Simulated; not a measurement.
# Be3Al3V: a trial structure relaxed, part 2 of 3

Where does this trial cell of Be3Al3V go when cell and atoms are let free?

DFT PBE, scalar-relativistic, plane waves, PAW. Earlier steps stand in the parts before.

### Step 3. Coarse relaxation

Input file input.yaml:

```yaml
crystal:
  lattice:
    - [4.42256226, 0.0, 0.0]
    - [0.0, 4.42256226, 0.0]
    - [0.0, 0.0, 4.42256226]
  atoms:
    - { symbol: Be, position: [0.0, 0.5, 0.5] }
    - { symbol: Be, position: [0.5, 0.0, 0.5] }
    - { symbol: Be, position: [0.5, 0.5, 0.0] }
    - { symbol: Al, position: [0.5, 0.0, 0.0] }
    - { symbol: Al, position: [0.0, 0.5, 0.0] }
    - { symbol: Al, position: [0.0, 0.0, 0.5] }
    - { symbol: V, position: [0.0, 0.0, 0.0], spin: 2.0 }
basis:
  ecutwfc: 420
kpoints:
  mp_grid: { grid: [4, 4, 4] }
hamiltonian:
  xc: pbe
scf:
  occupations: { method: gaussian, width: 0.1 }
  lower_state_search: "off"
output:
  forces: true
  stress: true
  eigenvalues: true
  populations: true
magnetization:
  spin_polarized: true
relax:
  adjacent_minimum: "off"
  f_tol: 0.04
  max_steps: 70
  cell: { stress_tol: 0.4 }
```

On the command line:

```
$ dft run input.yaml --threads 1 --pin off --max-ram 2048MiB --backend cpu --events-out ev --progress --plain --runs-dir out
```

The program printed:

```text
Warning: RAYON_NUM_THREADS=1 ignored (pool sized by the plan → 1); use --threads N
Engine: dft, aarch64-unknown-linux-gnu
Pseudopotentials: kind: paw
Pseudopotential: Be, paw, valence charge 2, recommended cutoff 420 eV (normal), Be.paw
Pseudopotential: Al, paw, valence charge 3, recommended cutoff 420 eV (normal), Al.paw
Pseudopotential: V, paw, valence charge 13, recommended cutoff 420 eV (normal), V.paw
Functional definition: PBE
  parameter kappa = 0.804
  parameter beta = 0.06672455060314922
  exchange = pbe_x(kappa = kappa, mu = beta*pi^2/3)
  correlation = pbe_c(beta = beta)
Crystal: 7 atoms, lattice volume = 86.501 Å³
Basis set: ecut = 420 eV, 1743 PW (Γ), exchange–correlation on 60×60×60 points (8 copies of the dense FFT grid, shifted against one another)
Bands: 22, of which v1, the nominal top of the filled ones, is band 14 counted from 1 (13 counted from 0)
Symmetry: 48 space group operations
Space group: Pm-3m (ITA 221), of the structure as read, at distance tolerance 4.4e-5 Å
Magnetic group: BNS 221.92 (UNI 1594), of the structure as read, at distance tolerance 4.4e-5 Å
k-points: 10 of 64
Non-local potential: Be, projectors of the file, l = 0: 2, l = 1: 2, l = 2: 1
Non-local potential: Al, projectors of the file, l = 0: 2, l = 1: 2, l = 2: 1
Non-local potential: V, projectors of the file, l = 0: 3, l = 1: 2, l = 2: 3, l = 3: 1
PAW form: soft (Blöchl's): semilocal exchange-correlation on the pseudo side does not see the compensation charge
PAW one-centre angular grid: Be, 110 points (default); XC on 64 Gauss nodes
PAW one-centre angular grid: Al, 110 points (default); XC on 64 Gauss nodes
PAW one-centre angular grid: V, 590 points (default); XC on 64 Gauss nodes
Initial density: superposition of atomic densities (chi_scale 0.1, normalization cell)
Starting moments: Σ|m| = 2 μB on 1 of 7 sites
Initial wavefunctions: pseudopotential atomic-orbital guess
Functional: x = pbe(κ = 0.804, μ = 0.2195149727645171), c = pbe(β = 0.06672455060314922)
SCF iter   1: F=—  HF=-4796.701244 eV  |F-HF|=—  |Δ(HF+E_count)|=         —  Δρ=8.96e-2 (↑3.73e-2 ↓8.96e-2)  dr2=2.95e1  dr2_m=7.10e-1  M=0.962 μB ∫|m|=1.241 μB  β_m=0.30  ethr=3.10e-3  ⟨swp⟩=7.3  Hψ=2625  notcnv=0  defer=1
preconditioner: auto → Kerker (q_TF=auto, 2.261 Å⁻¹)  [metal: Δε(μ)=0.035 eV  Ē_g=6.326 eV  σ=0.100 eV  W_gap=0.19  n_scr=18 (ndim 8)  ℏωp=17.9 eV  f_vac=0.000  D(μ)=4.14/eV (n_scr^D=32)]
spin=Collinear: Kerker preconditioning applied to the charge; magnetization (m = ρ↑ − ρ↓) channel mixes plain (no charge-response kernel on spin).
SCF iter   2: F=—  HF=-4795.020409 eV  |F-HF|=—  |Δ(HF+E_count)|=    1.68e0  Δρ=7.59e-2 (↑7.59e-2 ↓2.45e-2)  dr2=4.14e0  dr2_m=1.50e0  M=0.160 μB ∫|m|=0.683 μB  β_m=0.30  ethr=3.10e-3  ⟨swp⟩=3.2  Hψ=1107  notcnv=0  defer=34
SCF iter   3: F=—  HF=-4794.454245 eV  |F-HF|=—  |Δ(HF+E_count)|=   5.66e-1  Δρ=3.74e-2 (↑3.74e-2 ↓2.98e-2)  dr2=1.67e0  dr2_m=6.98e-1  M=0.253 μB ∫|m|=0.632 μB  β_m=0.30  ethr=3.10e-3  ⟨swp⟩=2.8  Hψ=970  notcnv=0  defer=37
SCF iter   4: F=—  HF=-4794.191877 eV  |F-HF|=—  |Δ(HF+E_count)|=   2.62e-1  Δρ=4.12e-2 (↑7.22e-3 ↓4.12e-2)  dr2=2.19e0  dr2_m=2.65e-1  M=0.342 μB ∫|m|=0.666 μB  β_m=0.30  ethr=3.10e-3  ⟨swp⟩=2.2  Hψ=820  notcnv=0  defer=37
SCF iter   5: F=—  HF=-4794.033989 eV  |F-HF|=—  |Δ(HF+E_count)|=   1.58e-1  Δρ=2.99e-2 (↑2.99e-2 ↓1.14e-2)  dr2=6.56e-1  dr2_m=3.20e-1  M=0.110 μB ∫|m|=0.448 μB  β_m=0.30  ethr=3.10e-3  ⟨swp⟩=2.7  Hψ=871  notcnv=0  defer=40
SCF iter   6: F=—  HF=-4794.037760 eV  |F-HF|=—  |Δ(HF+E_count)|=   3.77e-3  Δρ=1.98e-2 (↑1.98e-2 ↓1.18e-2)  dr2=5.89e-2  dr2_m=1.92e-1  M=0.051 μB ∫|m|=0.401 μB  β_m=0.30  ethr=2.34e-3  ⟨swp⟩=2.0  Hψ=598  notcnv=0  defer=38
SCF iter   7: F=—  HF=-4794.027080 eV  |F-HF|=—  |Δ(HF+E_count)|=   1.07e-2  Δρ=1.22e-2 (↑1.22e-2 ↓1.21e-2)  dr2=2.30e-3  dr2_m=1.16e-1  M=0.015 μB ∫|m|=0.356 μB  β_m=0.30  ethr=2.10e-4  ⟨swp⟩=2.0  Hψ=853  notcnv=0  defer=38
SCF iter   8: F=—  HF=-4794.043443 eV  |F-HF|=—  |Δ(HF+E_count)|=   1.64e-2  Δρ=1.09e-2 (↑8.01e-3 ↓1.09e-2)  dr2=1.00e-2  dr2_m=7.11e-2  M=-0.001 μB ∫|m|=0.312 μB  β_m=0.30  ethr=8.23e-6  ⟨swp⟩=2.0  Hψ=737  notcnv=0  defer=38
Mixer restart at iter 8: flushing history
spin-set hold released at iteration 8 (site moments contracting): the magnetisation degrees of freedom join the quasi-Newton model from the next iteration; the mixer history was flushed
SCF iter   9: F=—  HF=-4794.051943 eV  |F-HF|=—  |Δ(HF+E_count)|=   8.50e-3  Δρ=8.31e-3 (↑8.31e-3 ↓7.13e-3)  dr2=2.38e-3  dr2_m=4.72e-2  M=-0.017 μB ∫|m|=0.262 μB  β_m=0.65  ethr=8.23e-6  ⟨swp⟩=2.3  Hψ=676  notcnv=0  defer=38
SCF iter  10: F=—  HF=-4794.071681 eV  |F-HF|=—  |Δ(HF+E_count)|=   1.97e-2  Δρ=6.92e-3 (↑6.02e-4 ↓6.92e-3)  dr2=6.62e-2  dr2_m=8.48e-3  M=-0.025 μB ∫|m|=0.171 μB  β_m=0.68  ethr=8.23e-6  ⟨swp⟩=2.4  Hψ=800  notcnv=0  defer=38
SCF iter  11: F=—  HF=-4794.069071 eV  |F-HF|=—  |Δ(HF+E_count)|=   2.61e-3  Δρ=4.28e-4 (↑3.91e-4 ↓4.28e-4)  dr2=1.43e-4  dr2_m=1.15e-4  M=-0.027 μB ∫|m|=0.059 μB  β_m=0.84  ethr=8.23e-6  ⟨swp⟩=2.2  Hψ=874  notcnv=0  defer=36
SCF iter  12: F=—  HF=-4794.069348 eV  |F-HF|=—  |Δ(HF+E_count)|=   2.78e-4  Δρ=2.62e-4 (↑1.96e-4 ↓2.62e-4)  dr2=1.12e-5  dr2_m=4.05e-5  M=-0.015 μB ∫|m|=0.037 μB  β_m=0.92  ethr=5.10e-7  ⟨swp⟩=2.4  Hψ=683  notcnv=0  defer=36
SCF iter  13: F=—  HF=-4794.069324 eV  |F-HF|=—  |Δ(HF+E_count)|=   2.45e-5  Δρ=6.18e-5 (↑6.18e-5 ↓4.58e-5)  dr2=6.04e-6  dr2_m=1.28e-6  M=-0.003 μB ∫|m|=0.007 μB  β_m=0.96  ethr=4.01e-8  ⟨swp⟩=3.5  Hψ=864  notcnv=0  defer=36
SCF iter  14: F=—  HF=-4794.069330 eV  |F-HF|=—  |Δ(HF+E_count)|=   5.72e-6  Δρ=8.27e-6 (↑8.27e-6 ↓8.26e-6)  dr2=1.19e-7  dr2_m=2.99e-8  M=-0.000 μB ∫|m|=0.001 μB  β_m=0.98  ethr=2.16e-8  ⟨swp⟩=2.0  Hψ=607  notcnv=0  defer=36
iter 15 did not close the SCF: its close was put off for a magnetic moment that had not settled (scf_convergence_deferred on its scf_iter line)
SCF iter  15: F=-4794.069330 eV  HF=-4794.069330 eV  |F-HF|=4.54e-9  |Δ(HF+E_count)|=   1.37e-7  Δρ=2.17e-6 (↑2.17e-6 ↓6.64e-7)  dr2=6.18e-9  dr2_m=9.20e-10  M=-0.000 μB ∫|m|=0.000 μB  β_m=0.99  ethr=3.57e-10  ⟨swp⟩=9.9  Hψ=2137  notcnv=0
iter 16 did not close the SCF: its close was put off until two iterations running show no level that it waits for move by more than its bar (scf_convergence_deferred on its scf_iter line)
SCF iter  16: F=-4794.069330 eV  HF=-4794.069330 eV  |F-HF|=2.24e-10  |Δ(HF+E_count)|=   1.01e-9  Δρ=3.04e-7 (↑3.04e-7 ↓1.45e-7)  dr2=2.42e-10  dr2_m=6.99e-12  M=-0.000 μB ∫|m|=0.000 μB  β_m=1.00  ethr=2.21e-11  ⟨swp⟩=1.1  Hψ=1127  notcnv=0
SCF iter  17: F=-4794.069330 eV  HF=-4794.069330 eV  |F-HF|=1.36e-11  |Δ(HF+E_count)|=  2.00e-11  Δρ=7.03e-8 (↑7.03e-8 ↓5.09e-8)  dr2=1.71e-11  dr2_m=1.04e-13  M=-0.000 μB ∫|m|=0.000 μB  ethr=1.00e-12  ⟨swp⟩=1.0  Hψ=1075  notcnv=0
WARN: the starting moments were not kept: the SCF closed with an absolute magnetisation of 7.1e-7 μB, where they sum to 2 μB in size (1 site). That is at most 0.1 of that sum. Measured as dr2_m measures the in/out step, that magnetisation stands 5.5e-14 eV from none, at or under the dr2_threshold of 1.0e-7 eV: it is no larger than a step whose dr2_m would equal this threshold. The system may hold no moment; this SCF shows only that its start led to no more than that. To try another start: raise the starting moments (crystal.atoms[].spin, magnetization.per_species, magnetization.initial_magnetization, or on a non-collinear deck that types none of these the spinor_matrix: blocks that start its atoms; where the total moment is fixed, keep their sum and leave initial_magnetization as it is; typed ones take the place of any that the run laid by itself, positive ones on a crystal's lanthanoids without a Hubbard term where scf.initial_density.shell_occupations: [] is typed) or, if the notice of its spin-set hold's release reads "site moments contracting" or "site moments show no strong build", lengthen the hold (scf.mixing.spin_hold: { on: { confirm: 4 } }). Each may lead to a state that holds a moment. A second SCF, from the converged charge density, with the starting moments and any scf.initial_density.shell_occupations laid on it anew, would have followed, and was not run: the deck does not ask for one (magnetization.retry_lost_moments is false, the default). To let it run, set magnetization.retry_lost_moments: true and run the deck again, where that key's refused combinations let it; where memory then withholds it, that run's warning says so.
SCF 1 converged in 17 iterations: F = -4794.069330 eV  dr2 = 1.71e-11
relax step   1: F+E_penalty+E_count = -4794.06932978 eV  Δ(F+E_penalty+E_count) = +0.000e0 eV  max|allowed force component| = 2.564e-30 eV/Å  Δτ_max = 0.0000 Å  P = +34.344 GPa  Ω = 86.501 Å³  (17 SCF iters, dr2 threshold 1.00e-7 eV, accepted)
[... from here on, the SCF cycles and remarks between the steps are left out ...]
relax step   2: F+E_penalty+E_count = -4795.97845971 eV  Δ(F+E_penalty+E_count) = -1.909e0 eV  max|allowed force component| = 8.828e-31 eV/Å  Δτ_max = 0.0000 Å  P = +13.901 GPa  Ω = 99.779 Å³  energy of the carried Pulay correction = -4.961e-3 eV  (11 SCF iters, dr2 threshold 7.00e-7 eV, accepted)
relax step   3: F+E_penalty+E_count = -4796.56295368 eV  Δ(F+E_penalty+E_count) = -5.845e-1 eV  max|allowed force component| = 4.637e-31 eV/Å  Δτ_max = 0.0000 Å  P = +3.098 GPa  Ω = 111.365 Å³  energy of the carried Pulay correction = -8.751e-3 eV  (11 SCF iters, dr2 threshold 7.00e-7 eV, accepted)
relax step   4: F+E_penalty+E_count = -4796.60314422 eV  Δ(F+E_penalty+E_count) = -4.019e-2 eV  max|allowed force component| = 5.934e-31 eV/Å  Δτ_max = 0.0000 Å  P = +0.425 GPa  Ω = 115.198 Å³  energy of the carried Pulay correction = -9.910e-3 eV  (10 SCF iters, dr2 threshold 7.00e-7 eV, accepted)
relax step   5: F+E_penalty+E_count = -4796.60383316 eV  Δ(F+E_penalty+E_count) = -6.889e-4 eV  max|allowed force component| = 4.478e-31 eV/Å  Δτ_max = 0.0000 Å  P = +0.019 GPa  Ω = 115.832 Å³  energy of the carried Pulay correction = -1.010e-2 eV  (9 SCF iters, dr2 threshold 4.52e-7 eV, accepted)
relax step   6: F+E_penalty+E_count = -4796.64899848 eV  Δ(F+E_penalty+E_count) = -4.517e-2 eV  max|allowed force component| = 9.057e-31 eV/Å  Δτ_max = 0.0000 Å  P = +0.544 GPa  Ω = 115.832 Å³  stress off target by 5.44e-1 GPa  SCF on the basis re-selected at this cell (its energy is not comparable with the rows above)  (7 SCF iters)
relax step   7: F+E_penalty+E_count = -4796.65030828 eV  Δ(F+E_penalty+E_count) = -1.310e-3 eV  max|allowed force component| = 1.857e-30 eV/Å  Δτ_max = 0.0000 Å  P = +0.042 GPa  Ω = 116.688 Å³  energy of the carried Pulay correction = -2.468e-4 eV  (9 SCF iters, dr2 threshold 7.00e-7 eV, accepted)
relax step   8: F+E_penalty+E_count = -4796.65054038 eV  Δ(F+E_penalty+E_count) = -2.321e-4 eV  max|allowed force component| = 1.794e-30 eV/Å  Δτ_max = 0.0000 Å  P = +0.041 GPa  Ω = 116.688 Å³  stress off target by 4.09e-2 GPa  SCF on the basis re-selected at this cell (its energy is not comparable with the rows above)  (5 SCF iters)
basis re-selected at this cell: Δ(F+E_penalty+E_count) = -2.321e-4 eV, ΔP = -0.001 GPa vs the last step (what re-selecting the basis moved, of the pressure what is left beyond the Pulay correction that the steps carried, after the strain that the cell walked since its last selection, with what the two solves' SCF thresholds leave and, on support functions, any second-order correction that the steps lacked; it is no measure of the basis error at this ecutwfc). This SCF's stress stands 4.09e-2 GPa from its target on what of the cell is left free (relax.cell.stress_tol is 4.00e-1 GPa) and its largest allowed force component is 1.79e-30 eV/Å (relax.f_tol is 4.00e-2 eV/Å): within both
SCF converged after 5 iterations
Magnetization: -0.0000 μB (14.0000 up, 14.0000 down)
Absolute magnetization: 0.0000 μB (∫|ρ↑−ρ↓|, with the PAW one-centre terms)
Spin contamination: 0.0000 ħ² per cell (⟨S²⟩ above its minimum at these occupations)
Per-site moments (μB) at R_I (Å): [(3.192782260444657e-7, 1.0078659921595294), (3.192782257231017e-7, 1.0078659921595294), (3.1927822604481313e-7, 1.0078659921595294), (1.3932303473012686e-7, 1.0078659921595294), (1.3932303478583265e-7, 1.0078659921595294), (1.3932303471689393e-7, 1.0078659921595294), (-9.121932353399477e-6, 1.0078659921595294)]
Free energy (F): -4796.650540 eV
Harris-Foulkes:  -4796.650540 eV  (|F-HF|=1.76e-10)
Internal energy: -4796.630650 eV  (E = F + TS)
E sigma→0 (E₀):  -4796.640595 eV
Entropy (-TS):   -0.019890 eV (-2.841 meV/atom)
Fermi energy:    6.030420 eV
--- Per-component energies (eV) ---
  E_band       = -250.918409
  E_kinetic    = 451.897567
  E_local      = -2014.730943  (includes V_loc(G=0)·N_el)
  E_nonlocal   = 5.678501
  E_hartree    = 913.466051
  E_xc         = -300.360258
  E_vxc        = -303.267015  (∫ρ·V_xc dr)
  E_paw        = -2696.435809  (= ΣΔE_a)
  E_vpaw       = -217.428767  (= ΣTr[D̂ρ^β])
  E_aug_tail   = 0.000265  (compensation charges beyond the density's cutoff)
  E_ewald      = -1156.146024
  E_smearing   = -0.019890  (= −TS)
  E_closure    = -0.000000  (closes the sum)
  Σ components = -4796.650540   (vs F -4796.650540, Δ=0.00e0)
--- Forces (eV/Å), atoms counted from 1 ---
  atom   1  Be     0.00000000     0.00000000     0.00000000
  atom   2  Be     0.00000000     0.00000000     0.00000000
  atom   3  Be     0.00000000     0.00000000     0.00000000
  atom   4  Al    -0.00000000    -0.00000000     0.00000000
  atom   5  Al     0.00000000     0.00000000     0.00000000
  atom   6  Al     0.00000000    -0.00000000    -0.00000000
  atom   7  V     -0.00000000    -0.00000000    -0.00000000
  max |Σ_I F_I| component: 5.19e-30 eV/Å
--- Stress (GPa, compression-positive) ---
        0.040904       0.000000      -0.000000
        0.000000       0.040904       0.000000
       -0.000000       0.000000       0.040904
  P = ⅓ Tr σ = 0.0409 GPa (0.409 kbar)
--- Band table (eV; the first three rows and the last of 20) ---
  k-point 0 ↑: bands = ["-57.8409", "-31.7567", "-31.7567", "-31.7567", "-2.8752", "1.6043", "1.6043", "2.7180", "2.7180", "2.7180", "5.6769", "5.6769", "5.6769", "5.9437", "6.0534", "6.0534", "6.0534", "6.4560", "6.4560", "9.0513", "9.0513", "9.0513"]
  k-point 1 ↑: bands = ["-57.8408", "-31.7579", "-31.7567", "-31.7567", "-2.5279", "0.2355", "1.7888", "2.9632", "2.9632", "3.6176", "4.7213", "4.7213", "4.8704", "5.7100", "6.3177", "6.9892", "6.9892", "7.2058", "7.4181", "7.5236", "8.5976", "8.5976"]
  k-point 2 ↑: bands = ["-57.8407", "-31.7590", "-31.7567", "-31.7567", "-1.7908", "-1.0510", "2.0387", "3.5032", "3.5032", "3.8791", "3.8791", "4.1551", "4.4304", "5.7439", "6.0009", "6.5272", "7.4259", "7.4259", "7.4312", "8.8443", "8.8443", "9.4997"]
  k-point 9 ↓: bands = ["-57.8405", "-31.7590", "-31.7590", "-31.7590", "0.5302", "0.5302", "0.5302", "1.4685", "1.4685", "1.4685", "2.3295", "4.0455", "5.0644", "5.0644", "7.0372", "7.0372", "7.0372", "9.1268", "9.1268", "9.1268", "11.3368", "11.3368"]
--- Relaxed structure (6 steps of the walk, 6 accepted, 2 SCFs on fresh bases) ---
  F+E_penalty+E_count = -4796.65054038 eV   max|allowed force component| = 1.794e-30 eV/Å   (the final SCF, on the basis selected at the relaxed cell)
  cell:  # Å, volume = 116.6881 Å³
    - [4.886622992288628, -4.774701320460023e-34, -1.3160521286646111e-33]
    - [3.6111186457260613e-35, 4.886622992288628, -5.7777898331617076e-34]
    - [-1.3160521286646111e-33, -5.7777898331617076e-34, 4.886622992288628]
  atoms:
    - { symbol: Be, position: [8.586439916823907e-37, 0.49999999999999994, 0.49999999999999994] }
    - { symbol: Be, position: [0.49999999999999994, 3.56418260697213e-37, 0.49999999999999994] }
    - { symbol: Be, position: [0.49999999999999994, 0.49999999999999994, -1.6200830031644944e-37] }
    - { symbol: Al, position: [0.49999999999999994, 5.265269760297436e-37, -4.860249009486213e-38] }
    - { symbol: Al, position: [-1.8630954536382034e-36, 0.49999999999999994, 1.7820913034856907e-37] }
    - { symbol: Al, position: [-1.8630954536363248e-36, 9.801502169146068e-37, 0.49999999999999994] }
    - { symbol: V, position: [-3.1105593660761893e-36, -4.94125315964409e-37, -5.022257309812301e-37] }
--- Löwdin populations: 7 sites ---
  site symbol       q [e]    m [muB]
     0     Be      0.6649    -0.0000
     1     Be      0.6649    -0.0000
     2     Be      0.6649    -0.0000
     3     Al      4.0348     0.0000
     4     Al      4.0348     0.0000
     5     Al      4.0348     0.0000
     6      V     12.6864    -0.0000
  spilling = 0.043374 (of n_electrons = 28.000000)
```

Wall time 33 s (1 thread of Arm Neoverse V1, shared host); peak memory 0.4 GiB.

Relaxation path:

```csv
step,E - E(step 1) (eV/cell),largest force component (eV/Å),pressure (GPa),volume (Å³)
1,0.0000,0.0000,34.34,86.50
2,-1.9091,0.0000,13.90,99.78
3,-2.4936,0.0000,3.10,111.37
4,-2.5338,0.0000,0.43,115.20
5,-2.5345,0.0000,0.02,115.83
6,-2.5797,0.0000,0.54,115.83
7,-2.5810,0.0000,0.04,116.69
8,-2.5812,0.0000,0.04,116.69
```

Step 1 is the start. Steps 6, 8 each repeat the geometry before them on a plane-wave basis chosen anew, so the energy can jump there without any move.

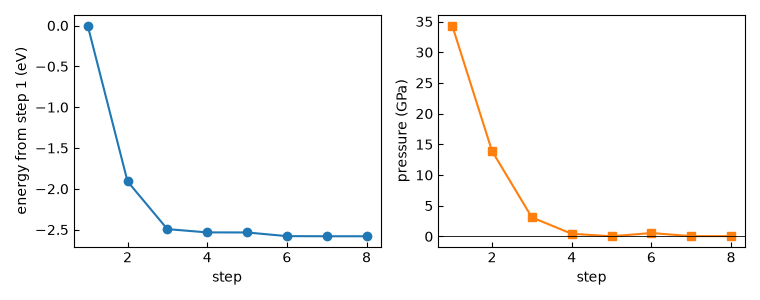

Energy and pressure along the relaxation.

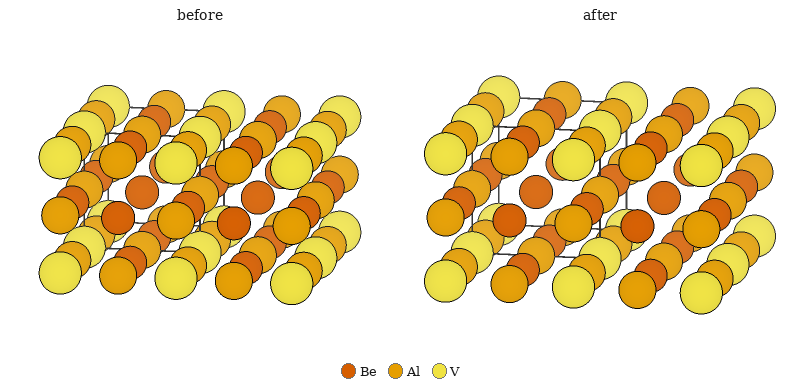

Before and after, at one scale.

|  | before | after | change |
| --- | --- | --- | --- |
| a (Å) | 4.423 | 4.887 | +10.5 % |
| b (Å) | 4.423 | 4.887 | +10.5 % |
| c (Å) | 4.423 | 4.887 | +10.5 % |
| volume (Å³/atom) | 12.36 | 16.67 | +34.9 % |
| shortest distance (Å) | 2.211 | 2.443 | +10.5 % |
| space group (0.01 Å) | Pm-3m | Pm-3m | same |

Forces and stress were held to the start's 48 operations: a distortion of lower symmetry was not tested.

By site:

| atom | Löwdin electrons |
| --- | --- |
| Be1 | 0.67 |
| Be2 | 0.67 |
| Be3 | 0.67 |
| Al4 | 4.03 |
| Al5 | 4.03 |
| Al6 | 4.03 |
| V7 | 12.69 |

The Löwdin counts miss 1.21 of the 28 electrons, which the atomic orbitals do not span, so they are no charges.

(Part 2 of 3 ends here.)
